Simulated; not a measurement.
# Levels of theory for the phonons of YbAl3 (Pm-3m), part 2 of 2

Aim: how much do the phonons of YbAl3 (Pm-3m) hang on the functional and the potentials, and what does each cost?

DFT PBEsol, scalar-relativistic, plane waves, PAW; PAW set soft_1 (the session's first sound run).

So far: Set-up; Bringing the structure to rest.

## Step 3: Relaxing to small forces for the phonons

Phonons need a cell at rest on their own settings, so the relaxation is repeated with tight tolerances on forces and stress, using the mesh and the filling of the phonon run that follows.

Input file input.yaml:

```yaml
crystal:
  lattice:
    - [4.1791978081, 0.0, 0.0]
    - [0.0, 4.1791978081, 0.0]
    - [0.0, 0.0, 4.1791978081]
  atoms:
    - { symbol: Yb, position: [0.0, 0.0, 0.0] }
    - { symbol: Al, position: [0.0, 0.5, 0.5] }
    - { symbol: Al, position: [0.5, 0.5, 0.0] }
    - { symbol: Al, position: [0.5, 0.0, 0.5] }
kpoints:
  mp_grid: { grid: [12, 12, 12] }
hamiltonian:
  xc: pbesol
  pseudopotentials: { kind: paw, paw: { folder: soft_1 }, xc_functional: pbe }
scf:
  occupations: { method: methfessel_paxton, width: 0.2 }
output:
  forces: true
  stress: true
  eigenvalues: true
relax:
  adjacent_minimum: "off"
  f_tol: 0.001
  max_steps: 60
  cell: { stress_tol: 0.01 }
```

Run with:

```sh
> dft run input.yaml --threads 4 --pin off --max-ram 16384MiB --backend cpu --events-out ev --progress --plain --runs-dir out
```

Numbers of over 12 decimals in the logs are rounded to 6 here.

Log:

```text
[...]
Crystal: 4 atoms, lattice volume = 72.993 Å³
Basis set: ecut = 420 eV, 1365 PW (Γ), exchange–correlation on 60×60×60 points (8 copies of the dense FFT grid, shifted against one another)
Bands: 21, of which v1, the nominal top of the filled ones, is band 17 counted from 1 (16 counted from 0)
Symmetry: 48 space group operations
[...]
k-points: 84 of 1728
[...]
k-point 83: bands = [... 13 lower, 9.9040, 9.9341, 9.9341, 9.9341, 9.9778, 11.5147, 15.6068, 15.6068]
--- Relaxed structure (3 steps of the walk, 3 accepted, 1 SCFs on fresh bases) ---
[...]
cell:  # Å, volume = 72.7961 Å³
    - [4.175445, 0, 0]
    - [0.0, 4.175445, 0]
    - [0, 0, 4.175445]
  atoms:
    - { symbol: Yb, position: [0, 0, 0] }
    - { symbol: Al, position: [0, 0.5, 0.5] }
    - { symbol: Al, position: [0.5, 0.5, 0] }
    - { symbol: Al, position: [0.5, 0, 0.5] }
[key lines of the parts left out:]
SCF converged after 6 iterations
Free energy (F): -15251.917709 eV
Fermi energy:    10.153758 eV
P = ⅓ Tr σ = -0.0011 GPa (-0.011 kbar)
```

It took 9.8 s on 4 threads of Arm Neoverse V2, shared host; peak memory 0.43 GiB; 36 s of CPU time.

Little changed from the start: no atom moved by 0.005 Å and no cell edge by 0.1 %.

Numbers from this step:

| Quantity | Value |
| --- | --- |
| pressure | -0.001053 GPa |
| volume per atom | 18.20 Å³ |

The forces vanish by symmetry and the pressure is -0.001 GPa, within the tolerances set. The cell now holds 18.20 Å³/atom.

## Step 4: Phonons at this level, cutoff 420 eV, level PBEsol, PAW; PAW set soft 1

Phonons at the base level, against which the other rungs are read.

input.yaml, the sections that differ from step 3:

```yaml
crystal:
  lattice:
    - [4.1754451857, 0.0, 0.0]
    - [0.0, 4.1754451857, 0.0]
    - [0.0, 0.0, 4.1754451857]
  atoms:
    - { symbol: Yb, position: [0.0, 0.0, 0.0] }
    - { symbol: Al, position: [0.0, 0.5, 0.5] }
    - { symbol: Al, position: [0.5, 0.5, 0.0] }
    - { symbol: Al, position: [0.5, 0.0, 0.5] }
output:
  eigenvalues: true
phonons:
  method: dfpt
# kpoints, hamiltonian, scf: as in step 3
# relax: removed
```

Log:

```text
zone centre: on kpoints.mp_grid the ground state, and the responses unless they are solved on pairs of k-points, stand on 343 of the mesh's 1728 k-points, reduced under 8 symmetry operations, with k and −k counted as one. Each operation leaves every solved displacement unchanged or reverses it
[...]
Crystal: 4 atoms, lattice volume = 72.796 Å³
Basis set: ecut = 420 eV, 1365 PW (Γ), exchange–correlation on 60×60×60 points (8 copies of the dense FFT grid, shifted against one another)
Bands: 21, of which v1, the nominal top of the filled ones, is band 17 counted from 1 (16 counted from 0)
Symmetry: 48 space group operations
k-points: 343 of 1728 (irreducible under 8 space group operations)
[...]
SCF iter   1: F=—  HF=-15252.537419 eV  |F-HF|=—  |Δ(HF+E_count)|=         —  Δρ=1.31e-1  dr2=9.31e0  ethr=3.10e-3  ⟨swp⟩=6.8  Hψ=41264  notcnv=0
[...]
SCF iter  12: F=-15251.917709 eV  HF=-15251.917709 eV  |F-HF|=1.82e-12  |Δ(HF+E_count)|=  1.64e-11  S|Δr|=    0.00e0  Δρ=4.40e-8  dr2=1.29e-12  ethr=1.00e-12  ⟨swp⟩=9.3  Hψ=49646  notcnv=0
the search or the solves at the SCF's close seem to have found levels that the self-consistency loop had missed (the run counts 6). By its estimate they hold under 1e-12 electrons; where the run keeps them, the occupations were computed again with them
SCF 1 converged in 12 iterations: F = -15251.917709 eV  dr2 = 1.29e-12
[...]
DFPT response loops at Γ: preconditioner auto → Kerker (q_TF=auto, 2.391 Å⁻¹) (partly filled bands, converged f_vac=0.000); β = 1.00, the filter's whole step (`scf.mixing.beta` (0.50) is not read by the response loops under this deck's `scf.mixing.preconditioner`; to damp them name `kerker` or `kerker_dos`, under which they read `scf.mixing.beta`, and type it under 1.00, their step now; both keys bind the ground state too); Broyden in place of MSR1
SCF converged after 12 iterations
[...]
Free energy (F): -15251.917709 eV
[...]
Internal energy: -15252.027688 eV  (E = F + TS)
E sigma→0 (E₀):  -15251.945204 eV
Entropy (-TS):   0.109979 eV (27.495 meV/atom)
Fermi energy:    10.153758 eV
[...]
--- Band table (eV; the first three rows and the last of 343) ---
  k-point 0: bands = [... 13 lower, 9.9097, 10.1333, 10.1333, 10.1333, 11.8391, 12.9694, 12.9694, 12.9694]
  k-point 1: bands = [... 13 lower, 9.9081, 10.1204, 10.1204, 10.1481, 12.1672, 12.8213, 12.8213, 13.0073]
  k-point 2: bands = [... 13 lower, 9.9039, 10.0828, 10.0828, 10.2450, 12.5334, 12.5334, 12.9587, 13.1159]
  k-point 342: bands = [... 13 lower, 9.9040, 9.9341, 9.9341, 9.9341, 9.9778, 11.5147, 15.6068, 15.6068]
--- Phonons (Γ-DFPT): 3 representative perturbations + reference, on 343 of 1728 k-points (Σ response iterations 9) ---
  k mesh reduced under 8 symmetry operations, with k and −k counted as one. Each operation leaves every solved displacement unchanged or reverses it
  ASR residual: 6.007e-6 → 0.000e0 eV/Å²; symmetrization residual: 3.840e-6 eV/Å²
  ASR residual per site (eV/Å²): 3.52e-6 6.01e-6 6.01e-6 6.01e-6
  Γ frequencies (cm⁻¹): 0.00 0.00 0.00 182.09 182.09 182.09 239.08 239.08 239.08 267.57 267.57 267.57
  non-analytic LO–TO correction: not included (Born effective charges unavailable; polar crystals: no LO–TO splitting at Γ)
```

Run time: 54 s. Hardware: 4 threads; peak memory 1.8 GiB; 3.4 min of CPU time.

This step gave:

```yaml
sum_rule_residual_before_enforcement: 6.01e-6 eV/Å²
point_group: m-3m
highest_optical_mode_at_the_zone_centre_no_lo_to_term: 267.6 cm⁻¹
lowest_optical_zone_centre_mode: 182.1 cm⁻¹
```

Patterns of degenerate modes are one choice out of their space. Modes at Γ, with each element's share of the kinetic energy:

```tsv
mode	frequency (cm⁻¹)	symmetry	Yb %	Al %
1	0.0	acoustic	68	32
2	0.0	acoustic	68	32
3	0.0	acoustic	68	32
4	182.1	T1u	20	80
5	182.1	T1u	20	80
6	182.1	T1u	20	80
7	239.1	T2u	0	100
8	239.1	T2u	0	100
9	239.1	T2u	0	100
10	267.6	T1u	12	88
11	267.6	T1u	12	88
12	267.6	T1u	12	88
```

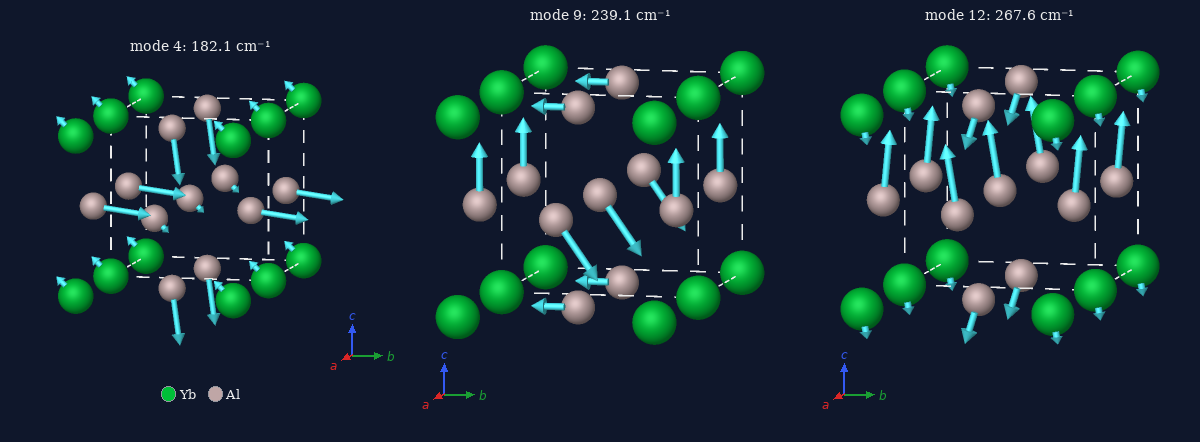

Displacement patterns of modes 4, 9 and 12 at Γ; arrows are exaggerated. 2×1×1 cells are drawn. Some periodic images of atoms are drawn too.

Acoustic zeros apart, the lowest mode solved is real, 182 cm⁻¹.

## Step 5: Relaxation at the next level, cutoff 420 eV, level LDA, PAW; PAW set soft 1

LDA is the simplest rung. It overbinds, so a smaller cell is to be expected. The cell is relaxed at this level first, starting from the base cell; the level goes from PBEsol, PAW; PAW set soft_1 to LDA, PAW; PAW set soft_1.

This step: DFT LDA, scalar-relativistic, plane waves, PAW; PAW set soft_1.

input.yaml, the sections that differ from step 4:

```yaml
hamiltonian:
  xc: lda
  pseudopotentials: { kind: paw, paw: { folder: soft_1 }, xc_functional: pbe }
output:
  forces: true
  stress: true
  eigenvalues: true
relax:
  adjacent_minimum: "off"
  f_tol: 0.001
  max_steps: 60
  cell: { stress_tol: 0.01 }
# crystal, kpoints, scf: as in step 4
# phonons: removed
```

Log:

```text
[...]
Crystal: 4 atoms, lattice volume = 72.796 Å³
Basis set: ecut = 420 eV, 1365 PW (Γ)
Bands: 21, of which v1, the nominal top of the filled ones, is band 17 counted from 1 (16 counted from 0)
Symmetry: 48 space group operations
[...]
k-points: 84 of 1728
[...]
k-point 83: bands = [... 13 lower, 10.1095, 10.1434, 10.1434, 10.1434, 10.1846, 11.8289, 15.8494, 15.8494]
--- Relaxed structure (4 steps of the walk, 4 accepted, 1 SCFs on fresh bases) ---
[...]
cell:  # Å, volume = 70.5291 Å³
    - [4.131643, 0, 0]
    - [0, 4.131643, 0]
    - [0, 0, 4.131643]
  atoms:
    - { symbol: Yb, position: [0, 0, 0] }
    - { symbol: Al, position: [0, 0.5, 0.5] }
    - { symbol: Al, position: [0.5, 0.5, 0] }
    - { symbol: Al, position: [0.5, 0, 0.5] }
[key lines of the parts left out:]
SCF converged after 6 iterations
Free energy (F): -15101.105090 eV
Fermi energy:    10.374601 eV
P = ⅓ Tr σ = -0.0084 GPa (-0.084 kbar)
```

Elapsed: 12 s, on 4 threads; peak memory 0.42 GiB; 46 s of CPU time.

Step by step:

```tsv
step	energy less that of the first step (eV)	largest force component (eV/Å)	pressure (GPa)	volume (Å³)
1	0.0000	0.0000	-2.40	72.80
2	-0.0089	0.0000	1.95	68.94
3	-0.0180	0.0000	-0.10	70.61
4	-0.0180	0.0000	0.00	70.53
5*	-0.0175	0.0000	-0.01	70.53
```

Relaxation steps marked * repeat the geometry before them on a plane-wave basis chosen anew for their cell, so energy and pressure can jump there.

The run keeps the 48 symmetry operations that it works with, so distortions that break them were not tested.

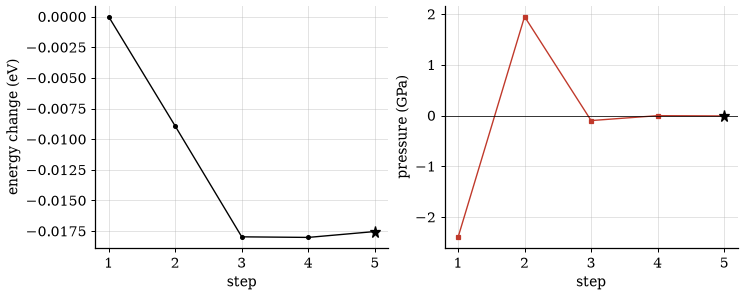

Energy and pressure along the relaxation. Stars mark steps on a basis chosen anew.

```tsv
conventional cell, symmetrised	before	after	change
a (Å)	4.175	4.132	-1.0 %
b (Å)	4.175	4.132	-1.0 %
c (Å)	4.175	4.132	-1.0 %
volume (Å³/atom)	18.20	17.63	-3.1 %
```

The relaxed structure:

```xyz
4
Lattice="4.1316 0.0000 0.0000 0.0000 4.1316 0.0000 0.0000 0.0000 4.1316" Properties=species:S:1:pos:R:3 pbc="T T T"
Yb    0.0000    0.0000    0.0000
Al    0.0000    2.0658    2.0658
Al    2.0658    2.0658    0.0000
Al    2.0658    0.0000    2.0658
```

This step gave:

```
pressure        : -0.008410 GPa
volume per atom : 17.63 Å³
```

The volume is 17.63 Å³/atom, -3.1 % against the base level.

The cell shrank by 3.1 % in volume.

## Step 6: Phonons at this level, cutoff 420 eV, level LDA, PAW; PAW set soft 1

Phonons at this level's own cell.

input.yaml, the sections that differ from step 5:

```yaml
crystal:
  lattice:
    - [4.1316434891, 0.0, 0.0]
    - [0.0, 4.1316434891, 0.0]
    - [0.0, 0.0, 4.1316434891]
  atoms:
    - { symbol: Yb, position: [0.0, 0.0, 0.0] }
    - { symbol: Al, position: [0.0, 0.5, 0.5] }
    - { symbol: Al, position: [0.5, 0.5, 0.0] }
    - { symbol: Al, position: [0.5, 0.0, 0.5] }
output:
  eigenvalues: true
phonons:
  method: dfpt
# kpoints, hamiltonian, scf: as in step 5
# relax: removed
```

Log:

```text
[...]
Crystal: 4 atoms, lattice volume = 70.529 Å³
Basis set: ecut = 420 eV, 1357 PW (Γ), exchange–correlation on 60×60×60 points (8 copies of the dense FFT grid, shifted against one another)
Bands: 21, of which v1, the nominal top of the filled ones, is band 17 counted from 1 (16 counted from 0)
Symmetry: 48 space group operations
k-points: 343 of 1728 (irreducible under 8 space group operations)
[...]
k-point 1: bands = [... 13 lower, 10.1098, 10.3484, 10.3484, 10.3778, 12.4662, 13.0426, 13.0426, 13.2159]
  k-point 2: bands = [... 13 lower, 10.1053, 10.3043, 10.3043, 10.4781, 12.7807, 12.7807, 13.2716, 13.3259]
  k-point 342: bands = [... 13 lower, 10.1095, 10.1434, 10.1434, 10.1434, 10.1846, 11.8289, 15.8494, 15.8494]
[...]
ASR residual: 1.751e-5 → 0.000e0 eV/Å²; symmetrization residual: 4.691e-6 eV/Å²
  ASR residual per site (eV/Å²): 1.75e-5 4.81e-6 4.81e-6 4.81e-6
[...]
[key lines of the parts left out:]
SCF converged after 12 iterations
Free energy (F): -15101.105090 eV
Fermi energy:    10.374601 eV
```

Run time: 53 s. Hardware: 4 threads; peak memory 1.7 GiB.

Patterns of degenerate modes are one choice out of their space. The modes at Γ (shares of kinetic energy by element, %):

```tsv
mode	frequency (cm⁻¹)	symmetry	Yb %	Al %
1	0.0	acoustic	68	32
2	0.0	acoustic	68	32
3	0.0	acoustic	68	32
4	186.8	T1u	20	80
5	186.8	T1u	20	80
6	186.8	T1u	20	80
7	241.2	T2u	0	100
8	241.2	T2u	0	100
9	241.2	T2u	0	100
10	272.2	T1u	12	88
11	272.2	T1u	12	88
12	272.2	T1u	12	88
```

The highest optical mode at the zone centre (no LO-TO term) is 272.2 cm⁻¹, +4.6 cm⁻¹ against the base run, at a volume -3.1 % from the base. Acoustic zeros apart, the lowest mode solved is real, 187 cm⁻¹.

## Step 7: Relaxation at the next level, cutoff 500 eV, level r2SCAN, PAW; PAW set soft 1

The meta-GGA r2SCAN uses the kinetic energy density and often gives cells nearer experiment than a GGA. The cell is relaxed at this level first, starting from the base cell; the level goes from PBEsol, PAW; PAW set soft_1 to r2SCAN, PAW; PAW set soft_1, with a cutoff of 500 eV.

This step: DFT r2SCAN, scalar-relativistic, plane waves, PAW; PAW set soft_1.

Input file input.yaml:

```yaml
crystal:
  lattice:
    - [4.1754451857, 0.0, 0.0]
    - [0.0, 4.1754451857, 0.0]
    - [0.0, 0.0, 4.1754451857]
  atoms:
    - { symbol: Yb, position: [0.0, 0.0, 0.0] }
    - { symbol: Al, position: [0.0, 0.5, 0.5] }
    - { symbol: Al, position: [0.5, 0.5, 0.0] }
    - { symbol: Al, position: [0.5, 0.0, 0.5] }
kpoints:
  mp_grid: { grid: [12, 12, 12] }
hamiltonian:
  xc: r2scan
  pseudopotentials: { kind: paw, paw: { folder: soft_1 } }
scf:
  occupations: { method: methfessel_paxton, width: 0.2 }
output:
  forces: true
  stress: true
  eigenvalues: true
relax:
  adjacent_minimum: "off"
  f_tol: 0.001
  max_steps: 60
  cell: { stress_tol: 0.01 }
```

Log:

```text
[...]
Crystal: 4 atoms, lattice volume = 72.796 Å³
Basis set: ecut = 500 eV, 1839 PW (Γ), exchange–correlation on 128×128×128 points (64 copies of the dense FFT grid, shifted against one another)
Bands: 21, of which v1, the nominal top of the filled ones, is band 17 counted from 1 (16 counted from 0)
Symmetry: 48 space group operations
[...]
k-points: 84 of 1728
[...]
k-point 83: bands = [... 13 lower, 9.8100, 9.8681, 9.8681, 9.8681, 9.9321, 11.7276, 15.9254, 15.9254]
--- Relaxed structure (4 steps of the walk, 4 accepted, 1 SCFs on fresh bases) ---
[...]
cell:  # Å, volume = 73.7217 Å³
    - [4.193067, 0.0, 0]
    - [0, 4.193067, 0.0]
    - [0, 0.0, 4.193067]
  atoms:
    - { symbol: Yb, position: [0, 0, 0] }
    - { symbol: Al, position: [0, 0.5, 0.5] }
    - { symbol: Al, position: [0.5, 0.5, 0] }
    - { symbol: Al, position: [0.5, 0, 0.5] }
[key lines of the parts left out:]
SCF converged after 9 iterations
Free energy (F): -15428.842644 eV
Fermi energy:    10.086414 eV
P = ⅓ Tr σ = 0.0010 GPa (0.010 kbar)
```

Run time: 30 s. Hardware: 4 threads; peak memory 0.6 GiB; 1.9 min of CPU time.

Step by step:

```tsv
step	energy less that of the first step (eV)	largest force component (eV/Å)	pressure (GPa)	volume (Å³)
1	0.0000	0.0000	1.00	72.80
2	-0.0009	0.0000	-0.73	74.44
3	-0.0027	0.0000	-0.02	73.74
4	-0.0027	0.0000	0.00	73.72
5*	-0.0029	0.0000	0.00	73.72
```

Relaxation steps marked * repeat the geometry before them on a plane-wave basis chosen anew for their cell, so energy and pressure can jump there.

The run keeps the 48 symmetry operations that it works with, so distortions that break them were not tested.

```tsv
conventional cell, symmetrised	before	after	change
a (Å)	4.175	4.193	+0.4 %
b (Å)	4.175	4.193	+0.4 %
c (Å)	4.175	4.193	+0.4 %
volume (Å³/atom)	18.20	18.43	+1.3 %
```

Final coordinates:

```xyz
4
Lattice="4.1931 0.0000 0.0000 0.0000 4.1931 0.0000 0.0000 0.0000 4.1931" Properties=species:S:1:pos:R:3 pbc="T T T"
Yb    0.0000    0.0000    0.0000
Al    0.0000    2.0965    2.0965
Al    2.0965    2.0965    0.0000
Al    2.0965    0.0000    2.0965
```

This step gave:

| Property | Result |
| --- | --- |
| pressure | 0.001039 GPa |
| volume per atom | 18.43 Å³ |

The volume is 18.43 Å³/atom, +1.3 % against the base level.

The cell grew by 1.3 % in volume.

## Step 8: Phonons at this level, cutoff 500 eV, level r2SCAN, PAW; PAW set soft 1

Phonons at this level's own cell.

input.yaml, the sections that differ from step 7:

```yaml
crystal:
  lattice:
    - [4.1930673897, 0.0, 0.0]
    - [0.0, 4.1930673897, 0.0]
    - [0.0, 0.0, 4.1930673897]
  atoms:
    - { symbol: Yb, position: [0.0, 0.0, 0.0] }
    - { symbol: Al, position: [0.0, 0.5, 0.5] }
    - { symbol: Al, position: [0.5, 0.5, 0.0] }
    - { symbol: Al, position: [0.5, 0.0, 0.5] }
output:
  eigenvalues: true
phonons:
  method: dfpt
# kpoints, hamiltonian, scf: as in step 7
# relax: removed
```

Log:

```text
[...]
Crystal: 4 atoms, lattice volume = 73.722 Å³
Basis set: ecut = 500 eV, 1863 PW (Γ), exchange–correlation on 160×160×160 points (125 copies of the dense FFT grid, shifted against one another)
Bands: 21, of which v1, the nominal top of the filled ones, is band 17 counted from 1 (16 counted from 0)
Symmetry: 48 space group operations
k-points: 518 of 1728 (irreducible under 2 space group operations, time reversal used)
[...]
k-point 1: bands = [... 13 lower, 9.8626, 10.0400, 10.0400, 10.0731, 12.3254, 12.9223, 12.9223, 13.1385]
  k-point 2: bands = [... 13 lower, 9.8582, 10.0075, 10.0075, 10.1892, 12.5805, 12.5805, 13.1167, 13.2559]
  k-point 517: bands = [... 13 lower, 9.8100, 9.8681, 9.8681, 9.8681, 9.9321, 11.7276, 15.9254, 15.9254]
[...]
ASR residual: 9.143e-5 → 0.000e0 eV/Å²; symmetrization residual: 9.421e-6 eV/Å²
  ASR residual per site (eV/Å²): 2.58e-6 9.14e-5 9.14e-5 9.14e-5
[...]
[key lines of the parts left out:]
SCF converged after 24 iterations
Free energy (F): -15428.842643 eV
Fermi energy:    10.086414 eV
```

Wall time 4.2 min (4 threads); peak memory 3.9 GiB.

Patterns of degenerate modes are one choice out of their space. The modes at Γ (shares of kinetic energy by element, %):

```tsv
mode	frequency (cm⁻¹)	symmetry	Yb %	Al %
1	0.0	acoustic	68	32
2	0.0	acoustic	68	32
3	0.0	acoustic	68	32
4	182.8	T1u	18	82
5	182.8	T1u	18	82
6	182.8	T1u	18	82
7	246.0	T2u	0	100
8	246.0	T2u	0	100
9	246.0	T2u	0	100
10	269.0	T1u	14	86
11	269.0	T1u	14	86
12	269.0	T1u	14	86
```

The highest optical mode at the zone centre (no LO-TO term) is 269.0 cm⁻¹, +1.5 cm⁻¹ against the base run, at a volume +1.3 % from the base. Acoustic zeros apart, the lowest mode solved is real, 183 cm⁻¹.

## Step 9: Side by side

Times are for 4 threads of Arm Neoverse V2, shared host. The runs compared:

```tsv
no.	level	highest optical mode at the zone centre (no LO-TO term) (cm⁻¹)	volume per atom (Å³)	lowest optical zone-centre mode (cm⁻¹)	time	memory (GiB)
1	PBEsol, PAW; PAW set soft_1	267.6	18.20	182.1	54 s	1.8
2	LDA, PAW; PAW set soft_1	272.2	17.63	186.8	53 s	1.7
3	r2SCAN, PAW; PAW set soft_1	269.0	18.43	182.8	4.2 min	3.9
```

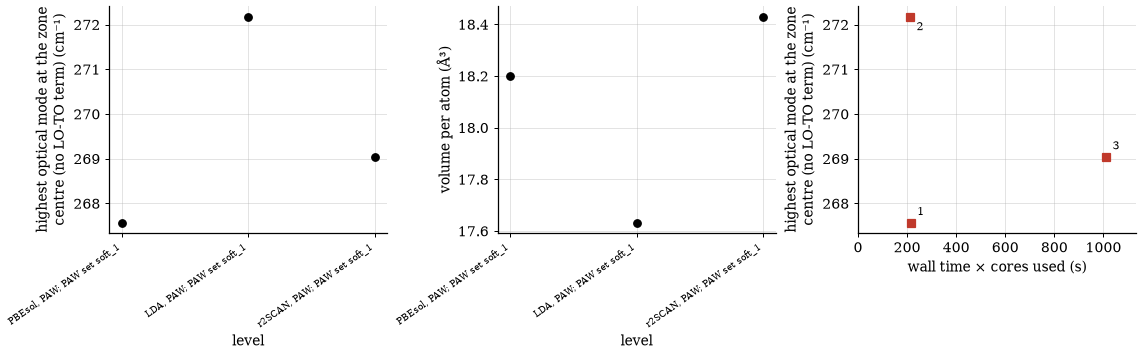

The series as plots; the last panel sets the first result against cost, with the runs numbered as in the table.

## Step 10: The ladder

All rungs together, with their cost.

Cost is the CPU time of the rung's last relaxation and its phonon run. Ladder, by row:

```tsv
level	volume (Å³/atom)	gap on mesh (eV)	highest optical mode at Γ (cm⁻¹)	lowest solved mode, acoustic zeros apart (cm⁻¹)	highest frequency (cm⁻¹)	zero-point energy (eV/cell)	mean ε∞	core-minutes
PBEsol, PAW; PAW set soft_1	18.2	0	267.6	182.1	–	–	–	4
LDA, PAW; PAW set soft_1	17.63	0	272.2	186.8	–	–	–	4.1
r2SCAN, PAW; PAW set soft_1	18.43	0	269	182.8	–	–	–	18.4
```

## Step 11: What came out

- highest optical mode at the zone centre (no LO-TO term), PBEsol, PAW; PAW set soft_1: 268 cm⁻¹
- highest optical mode at the zone centre (no LO-TO term), LDA, PAW; PAW set soft_1: 272 cm⁻¹
- highest optical mode at the zone centre (no LO-TO term), r2SCAN, PAW; PAW set soft_1: 269 cm⁻¹

**Reading.** By the CPU time of the phonon run, the cheapest rung within 2 % of the dearest one (r2SCAN, PAW; PAW set soft_1, 269 cm⁻¹) in this frequency is LDA, PAW; PAW set soft_1 (272 cm⁻¹). Cost alone does not say which rung is right; that takes a measurement or a higher method. Across the rungs the highest optical mode at the zone centre (no LO-TO term) spans 268 cm⁻¹ (PBEsol, PAW; PAW set soft_1) to 272 cm⁻¹ (LDA, PAW; PAW set soft_1), a spread of 1.7 % of the base value, while the cell spans 17.63 (LDA, PAW; PAW set soft_1) to 18.43 Å³/atom (r2SCAN, PAW; PAW set soft_1). The phonon runs cost from 3.4 min (LDA, PAW; PAW set soft_1) to 17 min (r2SCAN, PAW; PAW set soft_1) of CPU time. The lowest optical mode at Γ spans 182 cm⁻¹ (PBEsol, PAW; PAW set soft_1) to 187 cm⁻¹ (LDA, PAW; PAW set soft_1). With no gap, or one that is small against the smearing, the frequencies hang on the k mesh and the smearing, most of all near Kohn anomalies. The phonon runs are without spin polarisation, although the cell has an odd electron count. The 4f shell is treated without a U, so valence and screening may be off. Spin-orbit coupling is left out, which can matter for the heavy elements here. The PAW files were made for PBE and serve the other functionals too. These are harmonic frequencies at zero temperature: anharmonic shifts, linewidths and thermal expansion are left out.

[Logs are printed without paths, hosts, clocks, repeated set-up lines and the standing remarks that a program may print on its own settings, such as how far it seeks lower states.]

[Hosts, paths, dates, database ids (printed as entryN), source tags and the programs' standing remarks are cut or masked in the printed files.]
